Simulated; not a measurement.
# What CdS (Fm-3m) distorts into, part 2 of 3

Aim: this structure of CdS (Fm-3m) is to be tested for unstable modes, and one is followed downhill.

DFT LDA, scalar-relativistic, plane waves, PAW; PAW set soft_1.

So far, highest frequency on the path or at a solved wavevector (cm⁻¹): step 2 (the dispersion) 286. Also lowest frequency on the path (cm⁻¹): step 2 -71.7.

## Step 6: Relaxation from the frozen mode

Starting from the lowest point found, all atoms and the cell are let go, so that strain and other modes of the same symmetry can join in.

Contents of input.yaml:

```yaml
crystal:
  lattice:
    - [0.0, 2.6698506594, 2.6698506594]
    - [-2.6698506594, 2.6698506594, 0.0]
    - [-2.6698506594, -2.6698506594, 5.3397013187]
  atoms:
    - { symbol: Cd, position: [0.0, 1.0, 1.0] }
    - { symbol: Cd, position: [0.0, 0.5, 0.5] }
    - { symbol: S, position: [0.5022947435, 0.2592585134, 0.75] }
    - { symbol: S, position: [0.4977052565, 0.7407414866, 0.25] }
kpoints:
  mp_grid: { grid: [15, 15, 15] }
hamiltonian:
  xc: lda
  pseudopotentials: { kind: paw, paw: { folder: soft_1 }, xc_functional: pbe }
scf:
  occupations: { method: methfessel_paxton, width: 0.2 }
output:
  forces: true
  stress: true
  eigenvalues: true
  write_density: true
  write_potential: true
  elf: true
  volumetric_format: npy
relax:
  adjacent_minimum: "off"
  f_tol: 0.002
  max_steps: 120
  cell: { stress_tol: 0.03 }
```

Launch:

```
$ dft run input.yaml --threads 4 --pin off --max-ram 10240MiB --backend cpu --events-out ev --progress --plain --runs-dir out
```

Numbers of over 12 decimals in the logs are rounded to 6 here.

The log of the run:

```text
[...]
Crystal: 4 atoms, lattice volume = 76.124 Å³
Basis set: ecut = 420 eV, 1479 PW (Γ)
Bands: 32, of which v1, the nominal top of the filled ones, is band 26 counted from 1 (25 counted from 0)
Symmetry: 2 space group operations
[...]
k-points: 1688 of 3375
[...]
SCF iter   1: F=—  HF=-17977.215150 eV  |F-HF|=—  |Δ(HF+E_count)|=         —  Δρ=2.46e-2  dr2=3.45e-1  ethr=3.10e-3  ⟨swp⟩=6.5  Hψ=227152  notcnv=0
[...]
SCF iter   7: F=-17977.114901 eV  HF=-17977.114901 eV  |F-HF|=9.93e-10  |Δ(HF+E_count)|=   1.17e-7  S|Δr|=    0.00e0  Δρ=3.58e-6  dr2=8.37e-9  ethr=1.92e-10  ⟨swp⟩=14.8  Hψ=423501  notcnv=0
SCF 1 converged in 7 iterations: F = -17977.114901 eV  dr2 = 8.37e-9
[...]
relax step   1: F+E_penalty+E_count = -17977.11490065 eV  Δ(F+E_penalty+E_count) = +0.000e0 eV  max|allowed force component| = 8.248e-3 eV/Å  Δτ_max = 0.0000 Å  P = +0.063 GPa  Ω = 76.124 Å³  (7 SCF iters, dr2 threshold 1.00e-7 eV, accepted)
Crystal: 4 atoms, lattice volume = 76.206 Å³
[...]
SCF iter   4: F=-17977.114938 eV  HF=-17977.114938 eV  |F-HF|=3.65e-9  |Δ(HF+E_count)|=   1.95e-9  S|Δr|=    0.00e0  Δρ=2.81e-6  dr2=5.70e-9  ethr=4.51e-11  ⟨swp⟩=9.9  Hψ=358944  notcnv=0
SCF 2 converged in 4 iterations: F = -17977.114938 eV  dr2 = 5.70e-9
relax step   2: F+E_penalty+E_count = -17977.11493803 eV  Δ(F+E_penalty+E_count) = -3.739e-5 eV  max|allowed force component| = 8.678e-3 eV/Å  Δτ_max = 0.0018 Å  P = -0.031 GPa  Ω = 76.206 Å³  energy of the carried Pulay correction = -1.845e-5 eV  (4 SCF iters, dr2 threshold 2.35e-8 eV, accepted)
Crystal: 4 atoms, lattice volume = 76.228 Å³
[...]
SCF iter   4: F=-17977.114992 eV  HF=-17977.114992 eV  |F-HF|=3.35e-10  |Δ(HF+E_count)|=   1.53e-9  S|Δr|=    0.00e0  Δρ=1.49e-6  dr2=1.87e-9  ethr=1.09e-11  ⟨swp⟩=9.8  Hψ=362912  notcnv=0
SCF 3 converged in 4 iterations: F = -17977.114992 eV  dr2 = 1.87e-9
relax step   3: F+E_penalty+E_count = -17977.11499187 eV  Δ(F+E_penalty+E_count) = -5.384e-5 eV  max|allowed force component| = 8.245e-3 eV/Å  Δτ_max = 0.0031 Å  P = -0.049 GPa  Ω = 76.228 Å³  energy of the carried Pulay correction = -2.347e-5 eV  (4 SCF iters, dr2 threshold 5.65e-9 eV, accepted)
[...]
relax step   4: F+E_penalty+E_count = -17977.11509570 eV  Δ(F+E_penalty+E_count) = -1.038e-4 eV  max|allowed force component| = 5.525e-3 eV/Å  Δτ_max = 0.0236 Å  P = -0.073 GPa  Ω = 76.326 Å³  energy of the carried Pulay correction = -4.545e-5 eV  (5 SCF iters, dr2 threshold 1.46e-8 eV, accepted)
[...]
relax step   5: F+E_penalty+E_count = -17977.11517916 eV  Δ(F+E_penalty+E_count) = -8.345e-5 eV  max|allowed force component| = 4.288e-3 eV/Å  Δτ_max = 0.0069 Å  P = +0.010 GPa  Ω = 76.234 Å³  energy of the carried Pulay correction = -2.481e-5 eV  (4 SCF iters, dr2 threshold 2.46e-8 eV, accepted)
[...]
relax step   6: F+E_penalty+E_count = -17977.11518508 eV  Δ(F+E_penalty+E_count) = -5.920e-6 eV  max|allowed force component| = 3.086e-4 eV/Å  Δτ_max = 0.0013 Å  P = +0.001 GPa  Ω = 76.238 Å³  energy of the carried Pulay correction = -2.562e-5 eV  (5 SCF iters, dr2 threshold 1.15e-9 eV, accepted)
[...]
SCF iter   4: F=-17977.115211 eV  HF=-17977.115211 eV  |F-HF|=0.00e0  |Δ(HF+E_count)|=    0.00e0  S|Δr|=    0.00e0  Δρ=1.58e-7  dr2=4.99e-12  ethr=1.00e-12  ⟨swp⟩=6.4  Hψ=284019  notcnv=0
SCF 7 converged in 4 iterations: F = -17977.115211 eV  dr2 = 4.99e-12
relax step   7: F+E_penalty+E_count = -17977.11521088 eV  Δ(F+E_penalty+E_count) = -2.580e-5 eV  max|allowed force component| = 3.088e-4 eV/Å  Δτ_max = 0.0000 Å  P = +0.001 GPa  Ω = 76.238 Å³  stress off target by 4.46e-3 GPa  SCF on the basis re-selected at this cell (its energy is not comparable with the rows above)  (4 SCF iters)
basis re-selected at this cell: Δ(F+E_penalty+E_count) = -2.580e-5 eV, ΔP = -0.000 GPa vs the last step (what re-selecting the basis moved, of the pressure what is left beyond the Pulay correction that the steps carried, after the strain that the cell walked since its last selection, with what the two solves' SCF thresholds leave and, on support functions, any second-order correction that the steps lacked; it is no m [...]
SCF converged after 4 iterations
[...]
Free energy (F): -17977.115211 eV
[...]
Internal energy: -17977.120113 eV  (E = F + TS)
E sigma→0 (E₀):  -17977.116437 eV
Entropy (-TS):   0.004903 eV (1.226 meV/atom)
Fermi energy:    10.758201 eV
[...]
--- Forces (eV/Å), atoms counted from 1 ---
  atom   1  Cd     0.00000000     0.00000000     0.00000000
  atom   2  Cd     0.00000000     0.00000000     0.00000000
  atom   3  S      0.00001770    -0.00030877     0.00019212
  atom   4  S     -0.00001770     0.00030877    -0.00019212
  max |Σ_I F_I| component: 0.00e0 eV/Å
--- Stress (GPa, compression-positive) ---
        0.003941      -0.000469      -0.001296
       -0.000469      -0.001869      -0.000199
       -0.001296      -0.000199       0.001074
  P = ⅓ Tr σ = 0.0010 GPa (0.010 kbar)
--- Band table (eV; the first three rows and the last of 1688) ---
  k-point 0: bands = [... 22 lower, 9.7197, 9.7332, 10.6745, 10.6777, 11.6736, 13.8838, 16.2986, 16.3013, ... 2 higher]
  k-point 1: bands = [... 22 lower, 9.7172, 9.7337, 10.6633, 10.6658, 11.8051, 13.9003, 16.3325, 16.3351, ... 2 higher]
  k-point 2: bands = [... 22 lower, 9.7436, 9.7595, 10.6293, 10.6312, 12.1240, 13.9473, 16.4328, 16.4351, ... 2 higher]
  k-point 1687: bands = [... 22 lower, 7.9688, 8.1886, 10.2845, 10.5590, 11.0613, 14.1637, 15.8755, 16.4158, ... 2 higher]
--- Relaxed structure (6 steps of the walk, 6 accepted, 1 SCFs on fresh bases) ---
  F+E_penalty+E_count = -17977.11521088 eV   max|allowed force component| = 3.088e-4 eV/Å   (the final SCF, on the basis selected at the relaxed cell)
  cell:  # Å, volume = 76.2377 Å³
    - [-0.00349278, 2.670824, 2.672683]
    - [-2.673373, 2.672676, 0.0016411]
    - [-2.670976, -2.666997, 5.345031]
  atoms:
    - { symbol: Cd, position: [2.220446049250313e-16, 1.0, 1.000000] }
    - { symbol: Cd, position: [1.1102230246251565e-16, 0.5, 0.500000] }
    - { symbol: S, position: [0.504529, 0.263514, 0.750002] }
    - { symbol: S, position: [0.495471, 0.736486, 0.249998] }
```

Run time: 4.6 min. Hardware: 4 threads of Arm Neoverse V2, shared host; peak memory 2.7 GiB; 18 min of CPU time.

Step by step:

```csv
step,energy less that of the first step (eV),largest force component (eV/Å),pressure (GPa),volume (Å³)
1,0.0000,0.0082,0.06,76.12
2,0.0000,0.0087,-0.03,76.21
3,-0.0001,0.0082,-0.05,76.23
4,-0.0002,0.0055,-0.07,76.33
5,-0.0003,0.0043,0.01,76.23
6,-0.0003,0.0003,0.00,76.24
7*,-0.0003,0.0003,0.00,76.24
```

Relaxation steps marked * repeat the geometry before them on a plane-wave basis chosen anew for their cell, so energy and pressure can jump there.

Forces are held to the 2 operations that the run works with; a distortion that breaks them can't arise in this run.

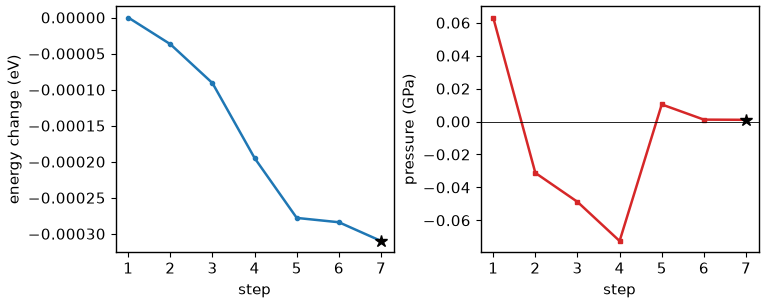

Energy and pressure along the relaxation. Stars mark steps on a basis chosen anew.

| cell as run | before | after | change |
| --- | --- | --- | --- |
| a (Å) | 3.776 | 3.778 | +0.1 % |
| b (Å) | 3.776 | 3.780 | +0.1 % |
| c (Å) | 6.540 | 6.543 | +0.1 % |
| α (°) | 90.00 | 89.95 | -0.1 % |
| β (°) | 73.22 | 73.14 | -0.1 % |
| γ (°) | 60.00 | 59.95 | -0.1 % |
| volume (Å³/atom) | 19.03 | 19.06 | +0.1 % |

The atoms that moved most (Å, as changes of fractional coordinates times the final cell):

| atom | dx | dy | dz | length |
| --- | --- | --- | --- | --- |
| S3 | -0.011 | 0.017 | 0.006 | 0.022 |
| S4 | 0.011 | -0.017 | -0.006 | 0.022 |

The relaxed structure:

```cif
data_structure
_symmetry_space_group_name_H-M 'P 1'
_symmetry_Int_Tables_number 1
_cell_length_a 3.7784
_cell_length_b 3.7802
_cell_length_c 6.5434
_cell_angle_alpha 89.951
_cell_angle_beta 73.137
_cell_angle_gamma 59.952
_cell_volume 76.24
loop_
_atom_site_label
_atom_site_type_symbol
_atom_site_fract_x
_atom_site_fract_y
_atom_site_fract_z
_atom_site_occupancy
Cd1 Cd 0.00000 0.00000 0.00000 1
Cd2 Cd 0.00000 0.50000 0.50000 1
S3 S 0.50453 0.26351 0.75000 1
S4 S 0.49547 0.73649 0.25000 1
```

Numbers from this step:

- pressure: 0.001049 GPa
- volume per atom: 19.06 Å³
- gap on the k-mesh: 0.2149 eV

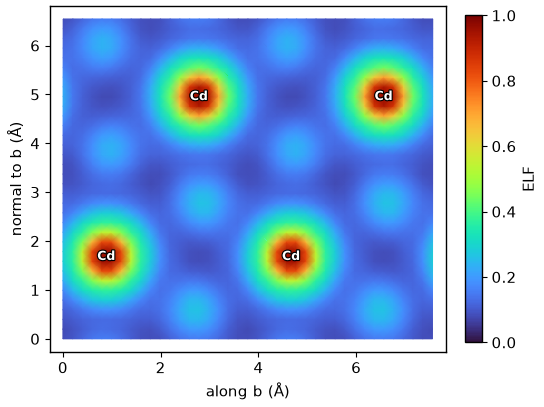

ELF in the bc plane at fractional x = 0.000, with atoms of Cd within 0.2 Å of it. It is the smooth field of the valence electrons, not physical close to the nuclei. The map starts off the cell's origin, so that atoms lie inside it.

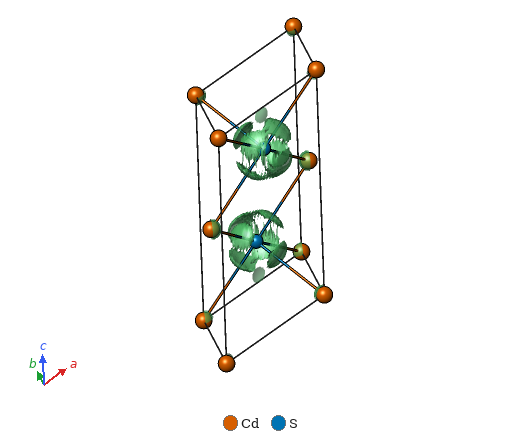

Surface of ELF = 0.85. Bonds to atoms that aren't drawn are left out.

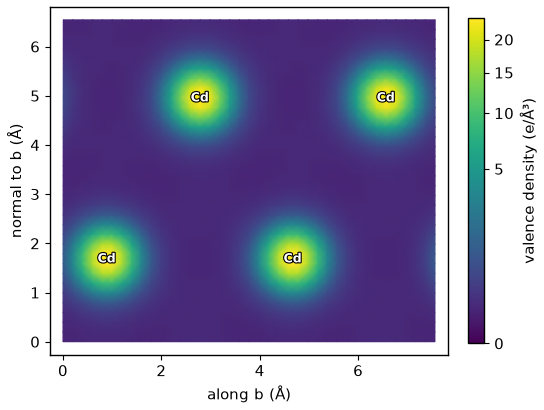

Valence density in the bc plane at fractional x = 0.000, with atoms of Cd within 0.2 Å of it. It is the smooth field of the valence electrons, not physical close to the nuclei. The map starts off the cell's origin, so that atoms lie inside it. The colour scale is stretched toward low values.

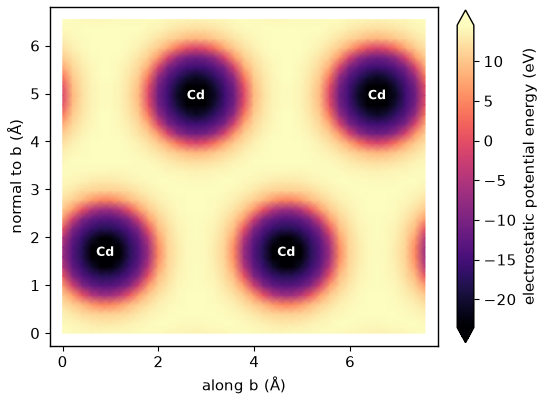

Electrostatic potential energy in the bc plane at fractional x = 0.000, with atoms of Cd within 0.2 Å of it. With pseudopotentials it is smooth inside the atoms' cores, unlike the true potential. The map starts off the cell's origin, so that atoms lie inside it.

The distorted start has space group P-1; the relaxation ends in P-1.

## Step 7: The new phase in its own primitive cell

The relaxed structure is symmetrised, reduced to its primitive cell and relaxed tightly, as its phonons need.

input.yaml, the sections that differ from step 6:

```yaml
crystal:
  lattice:
    - [3.7766023247, 0.0, 0.0]
    - [-1.8865040094, 3.2737820689, 0.0]
    - [-0.0068783402, -2.1741528051, 6.1662187335]
  atoms:
    - { symbol: Cd, position: [0.0, 0.0, 0.0] }
    - { symbol: Cd, position: [0.5, 0.0, 0.5] }
    - { symbol: S, position: [0.7364856319, 0.4819543333, 0.2499975372] }
    - { symbol: S, position: [0.2635143681, 0.5180456667, 0.7500024628] }
kpoints:
  mp_grid: { grid: [10, 10, 6] }
output:
  forces: true
  stress: true
  eigenvalues: true
relax:
  adjacent_minimum: "off"
  f_tol: 0.001
  max_steps: 60
  cell: { stress_tol: 0.01 }
# hamiltonian, scf: as in step 6
```

The log of the run:

```text
[...]
Crystal: 4 atoms, lattice volume = 76.238 Å³
Basis set: ecut = 420 eV, 1479 PW (Γ)
Bands: 32, of which v1, the nominal top of the filled ones, is band 26 counted from 1 (25 counted from 0)
Symmetry: 2 space group operations
[...]
k-points: 304 of 600
[...]
--- Relaxed structure (5 steps of the walk, 4 accepted, 1 SCFs on fresh bases) ---
[...]
cell:  # Å, volume = 76.2208 Å³
    - [3.776373, -7.64241107636867e-5, 0.000374006]
    - [-1.886456, 3.273039, -0.000886071]
    - [-0.00622327, -2.174951, 6.167162]
  atoms:
    - { symbol: Cd, position: [0.0, 0.0, 0.0] }
    - { symbol: Cd, position: [0.5, 0.0, 0.500000] }
    - { symbol: S, position: [0.737753, 0.483585, 0.249999] }
    - { symbol: S, position: [0.262247, 0.516415, 0.750001] }
[key lines of the parts left out:]
SCF converged after 5 iterations
Free energy (F): -17977.115443 eV
Fermi energy:    10.778754 eV
P = ⅓ Tr σ = 0.0001 GPa (0.001 kbar)
```

The job ended after 42 s (4 threads; peak memory 0.78 GiB; 2.8 min of CPU time).

Step by step:

| step | energy less that of the first step (eV) | largest force component (eV/Å) | pressure (GPa) | volume (Å³) |
| --- | --- | --- | --- | --- |
| 1 | 0.0000 | 0.0037 | 0.00 | 76.24 |
| 2 | 0.0000 | 0.0033 | 0.00 | 76.24 |
| 3 | 0.0000 | 0.0032 | 0.02 | 76.21 |
| 4 | 0.0000 | 0.0119 | -0.04 | 76.24 |
| 5 | 0.0000 | 0.0001 | 0.00 | 76.22 |
| 6* | 0.0000 | 0.0001 | 0.00 | 76.22 |

Relaxation steps marked * repeat the geometry before them on a plane-wave basis chosen anew for their cell, so energy and pressure can jump there. Relaxation step 4 was tried and not accepted.

Forces are held to the 2 operations that the run works with; a distortion that breaks them can't arise in this run.

```csv
cell as run,before,after,change
a (Å),3.777,3.776,-0.0 %
b (Å),3.778,3.778,-0.0 %
c (Å),6.538,6.539,+0.0 %
α (°),106.71,106.73,+0.0 %
β (°),90.06,90.05,-0.0 %
volume (Å³/atom),19.06,19.06,-0.0 %
```

The relaxed structure:

```cif
data_structure
_symmetry_space_group_name_H-M 'P 1'
_symmetry_Int_Tables_number 1
_cell_length_a 3.7764
_cell_length_b 3.7778
_cell_length_c 6.5394
_cell_angle_alpha 106.732
_cell_angle_beta 90.049
_cell_angle_gamma 119.959
_cell_volume 76.22
loop_
_atom_site_label
_atom_site_type_symbol
_atom_site_fract_x
_atom_site_fract_y
_atom_site_fract_z
_atom_site_occupancy
Cd1 Cd 0.00000 0.00000 0.00000 1
Cd2 Cd 0.50000 0.00000 0.50000 1
S3 S 0.73775 0.48358 0.25000 1
S4 S 0.26225 0.51642 0.75000 1
```

Numbers from this step:

- pressure: 1.46e-4 GPa
- gap on the k-mesh: 0.1748 eV
- direct gap on mesh: 0.1761 eV

The largest force component left is 0.072 meV/Å and the pressure is 0.000 GPa, within the tolerances set. The cell now holds 19.06 Å³/atom.

(Continued in part 3 of 3.)

[Logs are printed without paths, hosts, clocks, repeated set-up lines and the standing remarks that a program may print on its own settings, such as how far it seeks lower states.]

[Hosts, paths, dates, database ids (printed as entryN), source tags and the programs' standing remarks are cut or masked in the printed files.]
